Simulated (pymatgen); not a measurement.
# SrH₄O₃ in two crystal structures

SrH₄O₃ is shown here in two structures: monoclinic P2₁ with a = 3.664 Å, b = 6.621 Å, c = 6.123 Å and β = 90.0°, and triclinic P1 with a = 3.803 Å, b = 5.787 Å, c = 7.190 Å, α = 83.0°, β = 89.0° and γ = 82.1°; both cells were computed by DFT. Both are simulations from the crystal structure: Cu Kα radiation (1.5418 Å), from 1° to 35°, kinematic theory, B factors of 0.6 to 1.3 Å². Lines under 1 % of the strongest are left out.

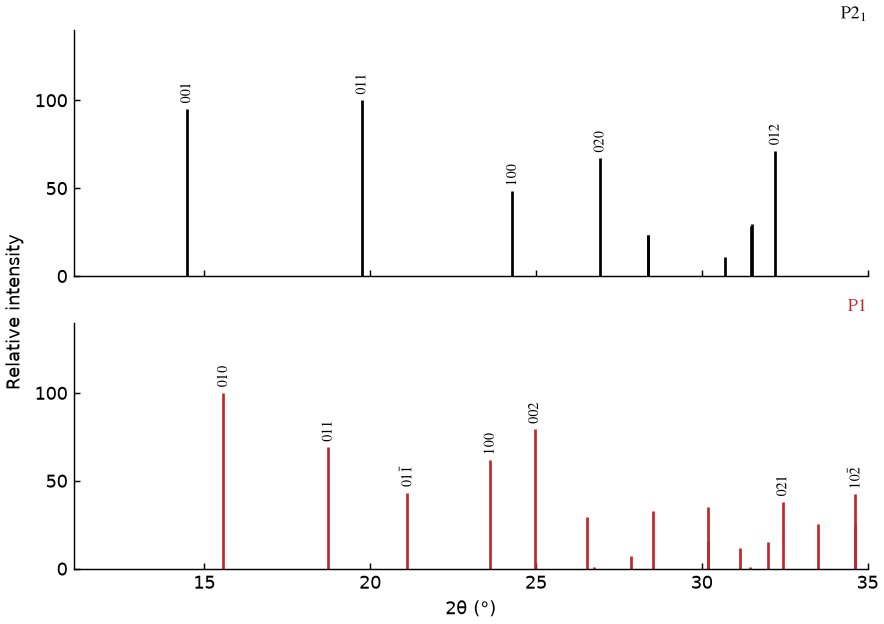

A line at 19.75° (100 %) points to P2₁: P1 has none within 0.6° of it. A line at 15.57° (100 %) points to P1: P2₁ has none within 0.6° of it. The P2₁ form takes 9.3 Å³ an atom, the P1 form 9.7 Å³. The simulation doesn't tell which of the two is stable.

Wall times of the underlying runs (pymatgen, X-ray powder pattern, SrH4O3): 2 runs, 1.5 s each, on 1 thread of Arm Neoverse V1, shared host.
